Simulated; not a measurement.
# Heat capacity of RbBr from its phonons

RbBr, cubic, space group Fm3̄m (No. 225), with a = 7.017 Å. The phonons behind the curve were computed with PBE from force constants that density-functional perturbation theory gave on 4 × 4 × 4 wavevectors (a plane-wave cutoff of 420 eV and 8 × 8 × 8 k-points), at the computed lattice constants.

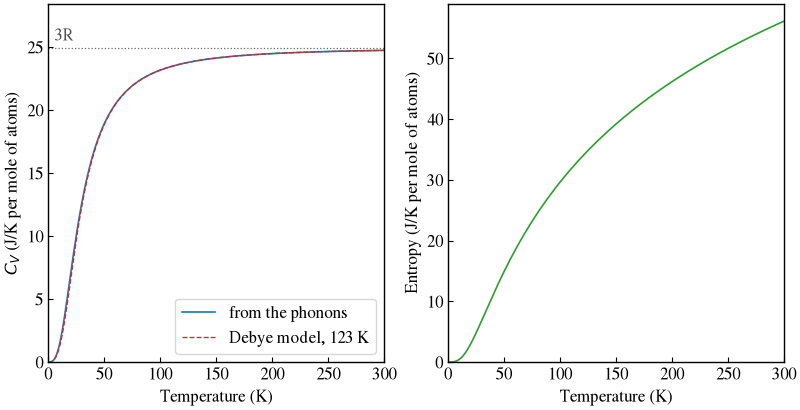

At 300 K the heat capacity is 24.7 J/K per mole of atoms, 99 % of the classical 3R = 24.9. It passes half of the classical value at 30 K. The highest phonon frequency is 116 cm⁻¹, which corresponds to 166 K: far below that temperature the stiffest modes are hardly excited. The dashed line is a Debye model with 123 K, taken from the second moment of the spectrum. It departs most near 19 K, where it is 0.4 J/K lower than the sum over the computed modes. The vibrational entropy at 300 K is 56.1 J/K per mole of atoms. All of this is harmonic, at constant volume.

The run (DFPT phonons, PBE, RbBr, 2 atoms, k-mesh 8×8×8, cutoff 420 eV, q-mesh 4×4×4) took 81 s on 4 threads of Arm Neoverse V2, shared host.
